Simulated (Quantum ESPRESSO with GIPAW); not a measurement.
# Reading a static ¹¹³Cd powder pattern: CdBr₂

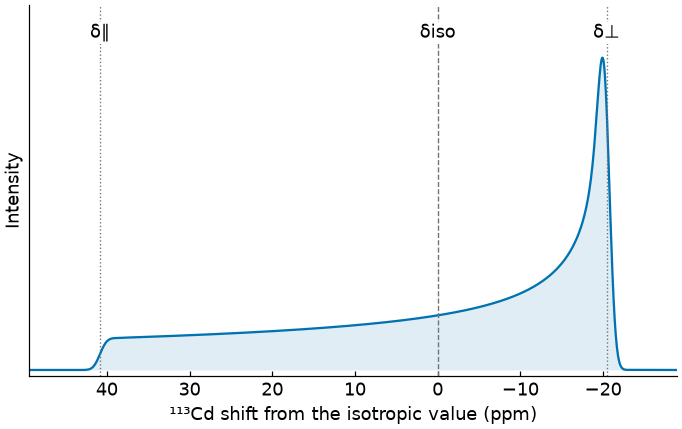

CdBr₂ in the hexagonal space group P6₃mc. The magnetic shielding tensors come from a GIPAW calculation (PBEsol, Quantum ESPRESSO), after the atoms had been relaxed in the given cell. The plot shows what the Cd site would give in a powder that doesn't spin, from the shielding tensor alone; couplings to other nuclei are left out, and 1.5 ppm of broadening is added. No reference line is used, so all values count from the isotropic shift.

Each Cd atom has six Br at 2.77 Å. Two of the three principal shifts coincide, so the pattern has one high edge at δ⊥ = −20.4 ppm, where the field lies across the unique axis, and runs out at δ∥ = 40.8 ppm, where it lies along it. Far more crystallites have the axis across the field than along it, which is why the edge at δ⊥ is the high one. The span is 61.2 ppm. Fast spinning at the magic angle would gather all this into one line at zero, the mean of the three.

Measured cost of this study's runs, whether or not they are used above (PBEsol, CdBr2, 6 atoms, k-mesh 8×8×3, cutoff 65 Ry), all on 4 MPI ranks of Intel Xeon Platinum 8488C (Sapphire Rapids), shared host:

| program | run | wall time |
| --- | --- | --- |
| Quantum ESPRESSO's pw.x | SCF | 64 s |
| Quantum ESPRESSO's gipaw.x | NMR shieldings | 25 min |

Each time is that of one step. Some steps read the files of earlier runs, which need not all be listed here.

[This study's Quantum ESPRESSO runs used a patched development version (8.0dev).]
